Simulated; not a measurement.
## Run report: CsPbCl₃, single-point calculation

System: CsPbCl₃ (Pm-3m, 5 atoms in the cell).
Method: DFT PBE, scalar-relativistic, plane waves, PAW, no spin polarisation.

The structure derives from a Materials Project entry. It belongs to a series of runs on one base structure; here: band edges sought over the zone. Figures and captions count atoms from 1; the log counts them from 0 in places.

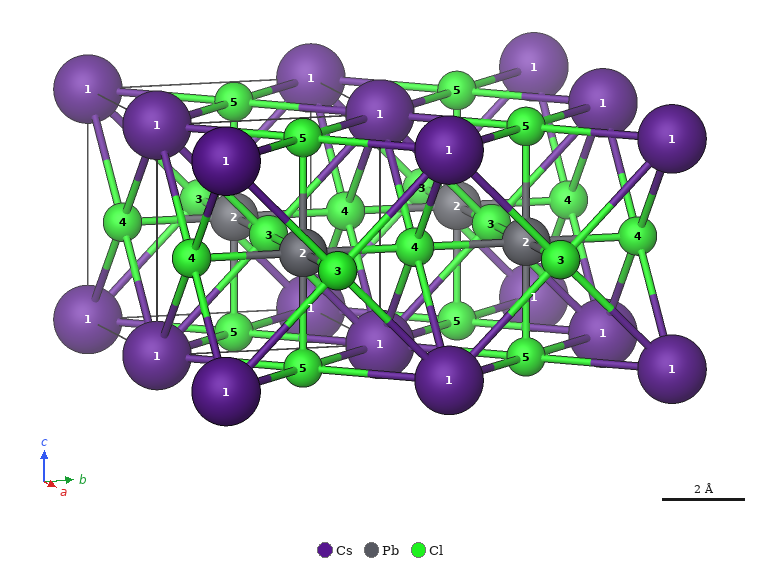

**Figure 1.** The structure as given in the input (ball-and-stick view of the cell of the calculation, repeated 2 × 2 × 1, seen slightly off an axis; atoms are numbered from 1 in the order of the input).

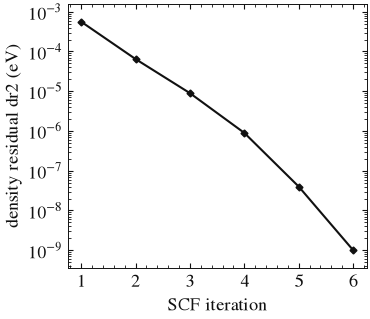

**Figure 2.** Convergence of the self-consistent field: density residual dr2 against the SCF iteration. The residual falls at every step.

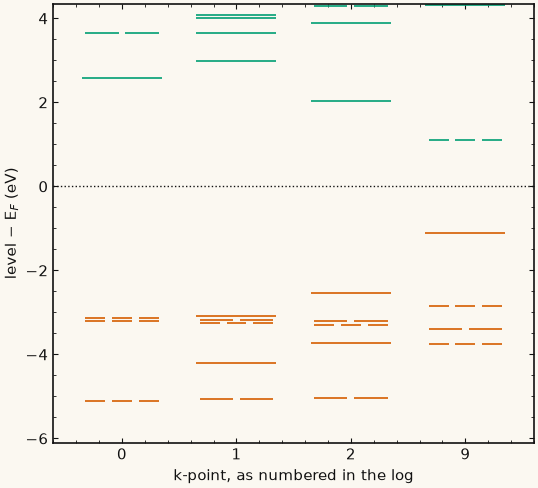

**Figure 3.** Kohn–Sham levels near the Fermi level (dotted) at the few k-points that the log prints; levels within 0.02 eV of each other stand side by side. Among these points the highest filled and lowest empty levels are 2.21 eV apart, which is the gap on the mesh.

These pictures come from the run below.

The input:
```yaml
crystal:
  lattice:
    - [5.7392186275, 0.0, 0.0]
    - [0.0, 5.7392186275, 0.0]
    - [0.0, 0.0, 5.7392186275]
  atoms:
    - { symbol: Cs, position: [0.0, 0.0, 0.0] }
    - { symbol: Pb, position: [0.5, 0.5, 0.5] }
    - { symbol: Cl, position: [0.0, 0.5, 0.5] }
    - { symbol: Cl, position: [0.5, 0.0, 0.5] }
    - { symbol: Cl, position: [0.5, 0.5, 0.0] }
basis:
  ecutwfc: 420
  xc_grid: 2
kpoints:
  mp_grid: { grid: [4, 4, 4] }
  band_path: { path: [VBM, CBM], npoints: 2 }
hamiltonian:
  xc: pbe
scf:
  occupations: { method: gaussian, width: 0.02 }
output:
  forces: true
  stress: true
  eigenvalues: true
```

Launched with:
```bash
dft run input.yaml --threads 8 --pin off --max-ram 14336MiB --backend cpu --events-out ev --progress --plain --runs-dir out
```

What the program printed:
```
Engine: dft, aarch64-unknown-linux-gnu
Pseudopotentials: kind: paw
Pseudopotential: Cs, paw, valence charge 9, recommended cutoff 420 eV (normal), Cs.paw
Pseudopotential: Pb, paw, valence charge 14, recommended cutoff 420 eV (normal), Pb.paw
Pseudopotential: Cl, paw, valence charge 7, recommended cutoff 420 eV (normal), Cl.paw
Functional definition: PBE
  parameter kappa = 0.804
  parameter beta = 0.06672455060314922
  exchange = pbe_x(kappa = kappa, mu = beta*pi^2/3)
  correlation = pbe_c(beta = beta)
Crystal: 5 atoms, lattice volume = 189.042 Å³
Basis set: ecut = 420 eV, 3743 PW (Γ), exchange–correlation on 80×80×80 points (8 copies of the dense FFT grid, shifted against one another)
Bands: 27, of which v1, the nominal top of the filled ones, is band 22 counted from 1 (21 counted from 0)
Symmetry: 48 space group operations
Space group: Pm-3m (ITA 221), of the structure as read, at distance tolerance 5.7e-5 Å
k-points: 10 of 64
Non-local potential: Cs, projectors of the file, l = 0: 3, l = 1: 2, l = 2: 2, l = 3: 2
Non-local potential: Pb, projectors of the file, l = 0: 2, l = 1: 2, l = 2: 2, l = 3: 2
Non-local potential: Cl, projectors of the file, l = 0: 2, l = 1: 2, l = 2: 2
PAW form: soft (Blöchl's): semilocal exchange-correlation on the pseudo side does not see the compensation charge
PAW one-centre angular grid: Cs, 194 points (default); XC on 64 Gauss nodes
PAW one-centre angular grid: Pb, 590 points (default); XC on 64 Gauss nodes
PAW one-centre angular grid: Cl, 110 points (default); XC on 64 Gauss nodes
Initial density: superposition of atomic densities (neutral atoms: chi_scale 0, normalization atom), corrected by the library's trained network
Initial wavefunctions: pseudopotential atomic-orbital guess
Functional: x = pbe(κ = 0.804, μ = 0.2195149727645171), c = pbe(β = 0.06672455060314922)
SCF iter   1: F=—  HF=-20823.326077 eV  |F-HF|=—  |Δ(HF+E_count)|=         —  Δρ=5.24e-4  dr2=5.59e-4  ethr=1.77e-3  ⟨swp⟩=8.2  Hψ=1400  notcnv=0
preconditioner: auto → Resta (q_TF=auto, 2.140 Å⁻¹)  ε∞=2.8  [insulator: Δε(μ)=2.222 eV  Ē_g=13.030 eV  σ=0.020 eV  W_gap=1.00  n_scr=26 (ndim 8)  ℏωp=17.5 eV  f_vac=0.078  D(μ)=0.00/eV (n_scr^D=0)  ε∞_Penn≈2.8]
SCF iter   2: F=—  HF=-20823.325351 eV  |F-HF|=—  |Δ(HF+E_count)|=   7.26e-4  Δρ=1.89e-4  dr2=6.44e-5  ethr=1.27e-6  ⟨swp⟩=3.1  Hψ=733  notcnv=0  defer=8
SCF iter   3: F=—  HF=-20823.325420 eV  |F-HF|=—  |Δ(HF+E_count)|=   6.89e-5  Δρ=8.70e-5  dr2=8.94e-6  ethr=1.46e-7  ⟨swp⟩=2.0  Hψ=464  notcnv=0  defer=8
SCF iter   4: F=—  HF=-20823.325446 eV  |F-HF|=—  |Δ(HF+E_count)|=   2.59e-5  Δρ=2.58e-5  dr2=8.95e-7  ethr=2.03e-8  ⟨swp⟩=2.0  Hψ=393  notcnv=0  defer=8
iter 5 did not close the SCF: its close was put off for the readings that it lacked (scf_convergence_deferred on its scf_iter line)
SCF iter   5: F=-20823.325450 eV  HF=-20823.325450 eV  |F-HF|=8.93e-8  |Δ(HF+E_count)|=   3.67e-6  Δρ=4.48e-6  dr2=4.00e-8  ethr=2.03e-9  ⟨swp⟩=2.0  Hψ=471  notcnv=0  defer=8
SCF iter   6: F=-20823.325450 eV  HF=-20823.325450 eV  |F-HF|=1.73e-9  |Δ(HF+E_count)|=   1.08e-7  Δρ=7.85e-7  dr2=1.01e-9  ethr=9.10e-11  ⟨swp⟩=7.9  Hψ=1303  notcnv=0
SCF 1 converged in 6 iterations: F = -20823.325450 eV  dr2 = 1.01e-9
  greatest PAW one-centre occupation: 0.983 electrons in one spin orbital (limit 2), on the Pb atom at site 1 (counted from 0), in its partial waves of l = 2
NSCF: frozen V_eff on 20 k-points
NSCF: frozen V_eff on 20 k-points
NSCF: frozen V_eff on 18 k-points
NSCF: frozen V_eff on 3 k-points
NSCF: frozen V_eff on 3 k-points
NSCF: frozen V_eff on 3 k-points
NSCF: frozen V_eff on 3 k-points
NSCF: frozen V_eff on 3 k-points
NSCF: frozen V_eff on 3 k-points
SCF converged after 6 iterations
Free energy (F): -20823.325450 eV
Harris-Foulkes:  -20823.325450 eV  (|F-HF|=1.73e-9)
Internal energy: -20823.325450 eV  (E = F + TS)
E sigma→0 (E₀):  -20823.325450 eV
Fermi energy:    4.195493 eV
--- Per-component energies (eV) ---
  E_band       = -260.132204
  E_kinetic    = 910.560821
  E_local      = -2751.216370  (includes V_loc(G=0)·N_el)
  E_nonlocal   = 465.518189
  E_hartree    = 1040.202434
  E_xc         = -717.282020
  E_vxc        = -625.484801  (∫ρ·V_xc dr)
  E_paw        = -17446.573387  (= ΣΔE_a)
  E_vpaw       = -339.915792  (= ΣTr[D̂ρ^β])
  E_aug_tail   = 0.000322  (compensation charges beyond the density's cutoff)
  E_ewald      = -2324.535440
  E_smearing   = -0.000000  (= −TS)
  E_closure    = -0.000000  (closes the sum)
  Σ components = -20823.325450   (vs F -20823.325450, Δ=0.00e0)
--- Forces (eV/Å), atoms counted from 1 ---
  atom   1  Cs    -0.00000000    -0.00000000    -0.00000000
  atom   2  Pb     0.00000000     0.00000000     0.00000000
  atom   3  Cl     0.00000000    -0.00000000    -0.00000000
  atom   4  Cl     0.00000000    -0.00000000     0.00000000
  atom   5  Cl     0.00000000    -0.00000000     0.00000000
  max |Σ_I F_I| component: 2.86e-28 eV/Å
--- Stress (GPa, compression-positive) ---
        0.015995      -0.000000       0.000000
       -0.000000       0.015995       0.000000
        0.000000       0.000000       0.015995
  P = ⅓ Tr σ = 0.0160 GPa (0.160 kbar)
--- Band table (eV; the first three rows and the last of 10) ---
  k-point 0: bands = ["-17.9279", "-13.4280", "-13.4280", "-13.2725", "-13.2725", "-13.2725", "-11.4279", "-10.7539", "-10.7539", "-4.7157", "-4.7157", "-4.7157", "-3.3607", "-0.9136", "-0.9136", "-0.9136", "0.9858", "0.9858", "0.9858", "1.0620", "1.0620", "1.0620", "6.7681", "7.8465", "7.8465", "8.7228", "8.7228"]
  k-point 1: bands = ["-17.9272", "-13.4280", "-13.3938", "-13.2730", "-13.2730", "-13.2725", "-11.3646", "-10.8762", "-10.7531", "-4.7130", "-4.7087", "-4.7087", "-3.8209", "-0.8774", "-0.8774", "-0.0131", "0.9378", "0.9402", "0.9402", "1.0186", "1.0186", "1.1077", "7.1746", "7.8402", "8.2090", "8.2709", "8.5971"]
  k-point 2: bands = ["-17.9265", "-13.4279", "-13.3586", "-13.2734", "-13.2734", "-13.2725", "-11.2241", "-11.0769", "-10.7523", "-4.7102", "-4.7017", "-4.7017", "-4.1319", "-0.8393", "-0.8393", "0.4752", "0.8893", "0.8893", "0.8913", "0.9793", "0.9793", "1.6599", "6.2299", "8.0806", "8.4808", "8.4808", "8.6578"]
  k-point 9: bands = ["-17.9243", "-13.3165", "-13.3165", "-13.2744", "-13.2744", "-13.2744", "-11.0744", "-11.0744", "-11.0744", "-5.3482", "-4.7556", "-4.7556", "-4.7556", "0.4531", "0.4531", "0.4531", "0.7975", "0.7975", "1.3590", "1.3590", "1.3590", "3.0896", "5.3016", "5.3016", "5.3016", "8.5218", "8.9901"]
```

Key numbers:

```csv
quantity,value
outcome,converged
space group (tolerance 0.01 Å),Pm-3m (221)
electrons treated,44
free energy,−20823.3255 eV
Fermi energy,4.195 eV
gap on the k-point mesh,2.21 eV
gap on the band path,2.21 eV
pressure,0.02 GPa
largest force (length of the vector),under 0.001 eV/Å
hardware,"8 threads of Arm Neoverse V1, 24 GiB of memory available, shared host"
wall time,2.2 s (CPU time 13 s)
peak memory,0.62 GiB
```

Remarks:

Spin–orbit coupling is left out, which matters for Pb.
